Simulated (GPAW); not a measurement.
# Optical response of CaF2 (Fluorite)

Wanted: where CaF2 (Fluorite) starts to absorb, how strongly, and its refractive index.

Method: DFT, PBE, plane-wave PAW (GPAW data sets), scalar-relativistic, RPA, optical limit, in GPAW 26.7.0.

## 1. Starting point

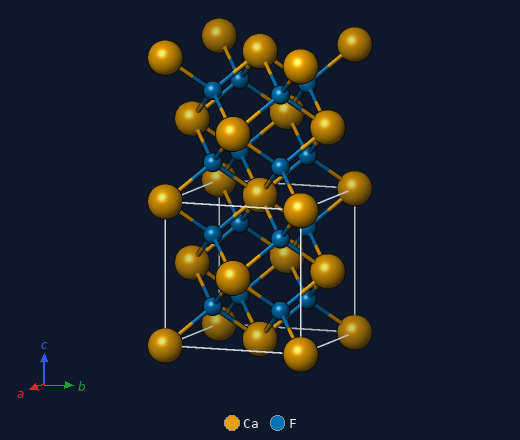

The starting structure, seen slightly off an axis (calcium orange, fluorine blue). 1×1×2 cells are drawn. This picture shows the conventional cell, with its axes. Some periodic images of atoms are drawn too.

Coordinates:

```cif
data_structure
_symmetry_space_group_name_H-M 'P 1'
_symmetry_Int_Tables_number 1
_cell_length_a 3.8622
_cell_length_b 3.8622
_cell_length_c 3.8622
_cell_angle_alpha 60.000
_cell_angle_beta 60.000
_cell_angle_gamma 60.000
_cell_volume 40.74
loop_
_atom_site_label
_atom_site_type_symbol
_atom_site_fract_x
_atom_site_fract_y
_atom_site_fract_z
_atom_site_occupancy
Ca1 Ca 0.00000 0.00000 0.00000 1
F2 F 0.75000 0.75000 0.75000 1
F3 F 0.25000 0.25000 0.25000 1
```

## 2. Bands for the response

At the fixed density, many empty bands are solved on the mesh of the response, since the spectrum sums over them.

This step: DFT, PBE, plane-wave PAW (GPAW data sets), scalar-relativistic, bands at fixed density (GPAW 26.7.0).

The input, nscf.py:

```python
from ase.dft.bandgap import bandgap
from gpaw import GPAW, FermiDirac

calc = GPAW('gs.gpw').fixed_density(kpts={'size': (10, 10, 10), 'gamma': True}, nbands=43, convergence={'bands': 37},
                                    occupations=FermiDirac(0.001), txt='nscf.txt')
print('gap (eV)', bandgap(calc, output=None)[0])
print('direct gap (eV)', bandgap(calc, direct=True, output=None)[0])
print('top band over the Fermi level (eV)', min(calc.get_eigenvalues(kpt=k)[36] for k in range(len(calc.get_ibz_k_points()))) - calc.get_fermi_level())
calc.write('full.gpw', mode='all')
```

On the command line:

```
OMP_NUM_THREADS=1 python nscf.py
```

Numbers of over 12 decimals in the logs are rounded to 6 here.

What it wrote:

```text
Diagonalizing LCAO Hamiltonian
Converting LCAO to pw mode
convergence criteria:
- Maximum integral of absolute [eigenst]ate change: 4e-08 eV^2 / valence electron
maximum number of iterations: 150

SCF iterations
|iter     |      energy | eigst |  dens |
|iter:   1||             | +3.56 |       |
|iter:   2||             | +2.06 |       |
|iter:   3||             | +1.10 |       |
|iter:   4||             | +0.11 |       |
|iter:   5||             | -0.86 |       |
|iter:   6||             | -1.82 |       |
|iter:   7||             | -2.84 |       |
|iter:   8||             | -3.82 |       |
|iter:   9||             | -4.86 |       |
|iter:  10||             | -5.79 |       |
|iter:  11||             | -6.77 |       |
|iter:  12||             | -7.50c|       |
SCF steps: 12
  __  _  _
 | _ |_)|_||  |
 |__||  | ||/\| - 26.7.0

Versions:
  Python: 3.12.14
  ASE:    3.29.0
  Numpy:  2.5.5
  Scipy:  1.18.1
  Libxc:  7.0.0

Input parameters:
  mode=PW(ecut=550.0),
  convergence={'bands': 37},
  gpts=array([21, 21, 21]),
  kpts=MonkhorstPack(size=(10, 10, 10), gamma=True),
  maxiter=150,
  nbands=43,
  occupations=Occupations(name='fermi-dirac', width=0.001, fixmagmom=False),
  parallel={},
  xc=XC(name='PBE')

--- standard output ---
gap (eV) 7.277998
direct gap (eV) 7.538480
top band over the Fermi level (eV) 34.360297
```

Run time: 62 s. Hardware: 1 thread of Arm Neoverse V1, shared host; peak memory 0.19 GiB.

Read-outs, printed or worked out from the files:

| Quantity | Value |
| --- | --- |
| gap on the k-mesh | 7.278 eV |
| direct gap on the mesh | 7.538 eV |

## 3. Dielectric function, RPA

Transitions between filled and empty bands, summed over the zone, give the optical response, so mesh, band count and broadening shape it.

The induced potential is part of this response.

This step: DFT, PBE, plane-wave PAW (GPAW data sets), scalar-relativistic, RPA, optical limit (GPAW 26.7.0).

The input, df.py:

```python
from gpaw.response.df import DielectricFunction

df = DielectricFunction('full.gpw', frequencies={'type': 'nonlinear', 'domega0': 0.03, 'omega2': 8},
                        ecut=70,
                        eta=0.12,
                        nbands=37,
                        txt='df.txt')
for direction in ['x']:
    df.get_dielectric_function(xc='RPA', direction=direction, filename=f'df_{direction}.csv')
```

On the command line:

```
OMP_NUM_THREADS=1 python df.py
```

What it wrote:

```text
Using integrator: PointIntegrator
NonLinearFrequencyDescriptor(from 0.000 to 77.231 eV, 516 points)
Nonperiodic BCs:  [False False False]
Using integrator: PointIntegrator
NonLinearFrequencyDescriptor(from 0.000 to 77.231 eV, 516 points)
Nonperiodic BCs:  [False False False]

Calculating chi0 body with:
    Ground state adapter containing:
    Number of spins: 1
    Number of kpoints: 1000
    Number of irreducible kpoints: 47
    Number of completely occupied states: 12
    Number of partially occupied states: 12

    Linear response parametrization:
    q_c: [0.0, 0.0, 0.0]
    Number of frequency points: 516
    Planewave cutoff: 70.0
    Number of bands: 37
    Number of planewaves: 59
    Broadening (eta): 0.12

Integrating chi0 body.

Symmetries of q_c:
    Direct symmetries (Uq -> q): 48
    Indirect symmetries (TUq -> q): 0
In total 48 allowed symmetries.

47 groups of equivalent kpoints. 95.3% reduction.

Integral kind: spectral function

Calculating chi0 optical extensions with:
    Ground state adapter containing:
    Number of spins: 1
    Number of kpoints: 1000
    Number of irreducible kpoints: 47
    Number of completely occupied states: 12
    Number of partially occupied states: 12

    Linear response parametrization:
    Number of frequency points: 516
    Planewave cutoff: 70.0
    Number of bands: 37
    Number of planewaves: 59
    Broadening (eta): 0.12
Integrating chi0 head and wings.

Symmetries of q_c:
    Direct symmetries (Uq -> q): 48
    Indirect symmetries (TUq -> q): 0
In total 48 allowed symmetries.

47 groups of equivalent kpoints. 95.3% reduction.

Integral kind: spectral function wings
```

The job ended after 11 s (1 thread; peak memory 0.28 GiB).

This step gave:

```
electronic dielectric constant ε∞, mean over x, y and z (by symmetry where fewer were run) : 2.160
main peak of Im epsilon, first axis                                                        : 10.73 eV
```

Values under the direct gap are tails of Lorentzian lines. The Im ε, E ∥ x by photon energy; read off at these points:

| photon energy (eV) | Im ε, E ∥ x |
| --- | --- |
| 0.0 | 0 |
| 1.0 | 0.00171 |
| 2.0 | 0.00362 |
| 3.0 | 0.00596 |
| 4.0 | 0.00917 |
| 5.0 | 0.0141 |
| 6.0 | 0.0233 |
| 7.0 | 0.0482 |
| 8.0 | 0.349 |
| 9.0 | 0.742 |
| 10.0 | 3.69 |
| 10.7 | 4.18 |
| 11.0 | 3.25 |
| 12.0 | 2.06 |
| 13.0 | 0.718 |

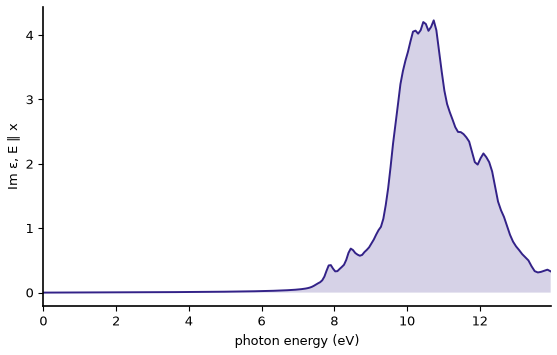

Im ε, E ∥ x against photon energy.

Re ε, E ∥ x against photon energy:

| photon energy (eV) | Re ε, E ∥ x |
| --- | --- |
| 0 | 2.16 |
| 1 | 2.17 |
| 2 | 2.19 |
| 3 | 2.23 |
| 4 | 2.29 |
| 5 | 2.39 |
| 6 | 2.54 |
| 7 | 2.81 |
| 8 | 3.17 |
| 9 | 3.86 |
| 10 | 3.79 |
| 11 | 0.356 |
| 12 | 0.346 |
| 13 | 0.0312 |

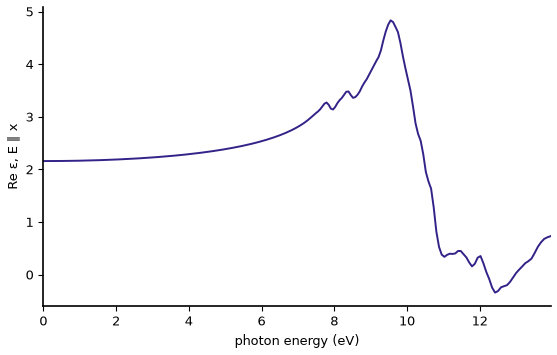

Re ε, E ∥ x against photon energy.

The reflectivity at normal incidence, E ∥ x has structure finer than the step of the table below, so its rows give means over 1 eV, whole bins alone (the curve runs from 0 to 14.0 eV). Peaks (eV: height): 10.8: 24.1, 12.4: 24.2.

Reflectivity at normal incidence, E ∥ x against photon energy; means over each step:

| photon energy (eV) | reflectivity at normal incidence, E ∥ x (%) |
| --- | --- |
| 1 | 3.65 |
| 2 | 3.74 |
| 3 | 3.91 |
| 4 | 4.18 |
| 5 | 4.59 |
| 6 | 5.25 |
| 7 | 6.46 |
| 8 | 8.48 |
| 9 | 11.4 |
| 10 | 19.0 |
| 11 | 21.3 |
| 12 | 19.6 |
| 13 | 16.3 |

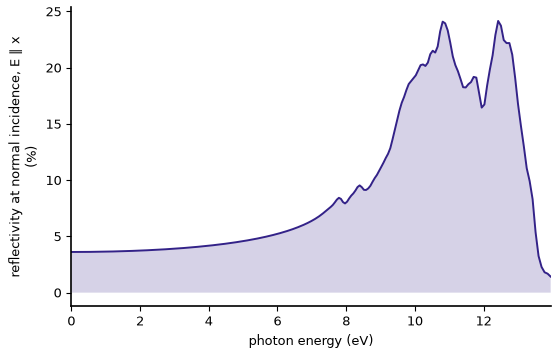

Reflectivity at normal incidence, E ∥ x, plotted against photon energy.

Values under the direct gap are tails of Lorentzian lines. Table of Im ε, E ∥ x by photon energy; read off at these points:

| photon energy (eV) | without local fields | with local fields |
| --- | --- | --- |
| 0.0 | 0 | 0 |
| 1.0 | 0.00188 | 0.00171 |
| 2.0 | 0.00397 | 0.00362 |
| 3.0 | 0.00653 | 0.00596 |
| 4.0 | 0.0100 | 0.00917 |
| 5.0 | 0.0154 | 0.0141 |
| 6.0 | 0.0253 | 0.0233 |
| 7.0 | 0.0522 | 0.0482 |
| 8.0 | 0.368 | 0.349 |
| 9.0 | 0.814 | 0.742 |
| 10.0 | 4.12 | 3.69 |
| 10.4 | 4.49 | 4.12 |
| 10.7 | 4.42 | 4.18 |
| 11.0 | 3.30 | 3.25 |
| 12.0 | 2.18 | 2.06 |
| 13.0 | 0.703 | 0.718 |

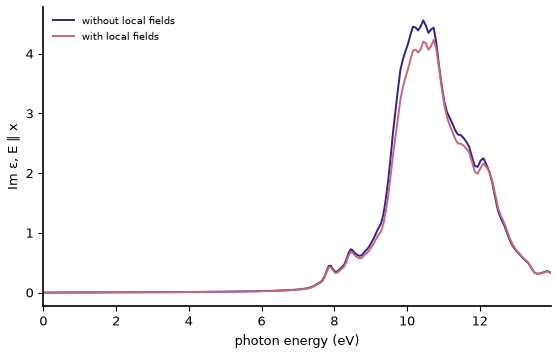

Im ε, E ∥ x, plotted against photon energy.

The loss function −Im 1/ε at q → 0, E ∥ x has structure finer than the step of the table below, so its rows give means over 1 eV, whole bins alone (the curve runs from 0 to 14.0 eV). Peaks (eV: height): 13.3: 1.58.

Values under the direct gap are tails of Lorentzian lines. The loss function −Im 1/ε at q → 0, E ∥ x by energy loss; means over each step:

| energy loss (eV) | loss function −Im 1/ε at q → 0, E ∥ x |
| --- | --- |
| 1 | 3.7e-4 |
| 2 | 7.6e-4 |
| 3 | 0.00120 |
| 4 | 0.00176 |
| 5 | 0.00250 |
| 6 | 0.00366 |
| 7 | 0.00684 |
| 8 | 0.0337 |
| 9 | 0.0513 |
| 10 | 0.131 |
| 11 | 0.297 |
| 12 | 0.478 |
| 13 | 1.25 |

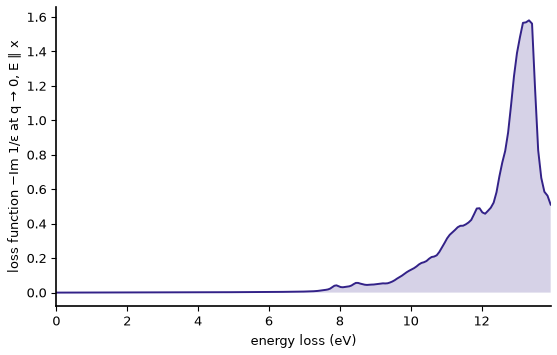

Loss function −Im 1/ε at q → 0, E ∥ x against energy loss.

At chosen wavelengths:

| wavelength (nm) | n | k | R (%) | 1/α |
| --- | --- | --- | --- | --- |
| 1550 | 1.47 | 0.000 | 3.6 | 266 µm |
| 1064 | 1.47 | 0.001 | 3.7 | 124 µm |
| 800 | 1.48 | 0.001 | 3.7 | 69 µm |
| 633 | 1.48 | 0.001 | 3.7 | 42 µm |
| 308 | 1.51 | 0.003 | 4.2 | 8.0 µm |
| 248 | 1.54 | 0.005 | 4.6 | 4.3 µm |
| 193 | 1.62 | 0.009 | 5.6 | 1.7 µm |

Below the direct gap, k and the depth come from the tails of the Lorentzian lines, not from transitions.

## 4. Outcome

```json
{
  "electronic dielectric constant ε∞, mean over x, y and z (by symmetry where fewer were run) (RPA)": "2.16",
  "main peak of Im epsilon, first axis": "10.7 eV"
}
```

What this shows: At this level (PBE, RPA) CaF2 has ε∞ = 2.16 and n = 1.47 at 1550 nm, and Im ε peaks at 10.7 eV. On the mesh the gap is 7.28 eV and the least direct gap 7.54 eV, so on this mesh the band edges lie at different points. Local fields change the static value along x from 2.29 to 2.16 (-6 %). Distinct maxima of Im ε, read by a parabola through the highest points, lie at 10.73 eV (4.2) and 12.11 eV (2.2). Excitons and phonon-assisted transitions are missing; PBE gaps are as a rule too small, which pulls the onset down and ε∞ up. The sum runs over mesh points, so small or evenly spaced maxima can still be ripples of the mesh. In this version of GPAW the matrix elements of the optical limit are incomplete, which can lower ε − 1 by up to a tenth where first-row anions or d states rule, and shift it by more in d metals.

[Machine, clock and banner lines and Python warnings are left out of the logs.]

[Logs are printed without paths, hosts, clocks, repeated set-up lines and the standing remarks that a program may print on its own settings, such as how far it seeks lower states.]

[Hosts, paths, dates, database ids (printed as entryN), source tags and the programs' standing remarks are cut or masked in the printed files.]
